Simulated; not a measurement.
# Electron bands of ZnInGaO₄ by LDA and PBE

ZnInGaO₄ (space group R3m, No. 160); a = 3.361 Å and c = 26.140 Å. The same cell and path were run with LDA and PBE. Each set has its zero at its own valence-band top.

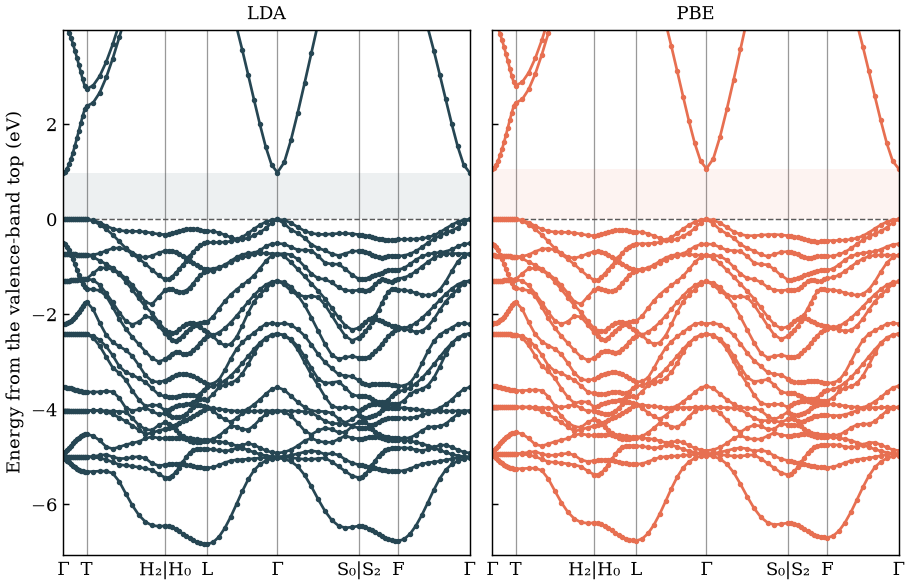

| functional | gap on the path (eV) | smallest vertical gap (eV) | valence top | conduction bottom |
| --- | --- | --- | --- | --- |
| LDA | 0.98 | 0.98 | Γ | Γ |
| PBE | 1.07 | 1.07 | Γ | Γ |

PBE gives the widest gap on this path, 1.07 eV, and LDA the narrowest, 0.98 eV: 0.09 eV apart. Both band edges stay at the same points. Spin–orbit coupling is left out; with In in the crystal it would split and shift some of these bands, gaps included. Whether ZnInGaO₄ takes this structure at room conditions isn't tested here.

Values given without a source come from calculations.

Wall times of the underlying runs (SCF, bands and DOS, ZnInGaO4, 7 atoms, k-mesh 8×8×8, cutoff 420 eV, dense mesh 14×14×14), all on 4 threads of Arm Neoverse V2, shared host:

| level | wall time |
| --- | --- |
| PBE | 34 s |
| LDA | 35 s |
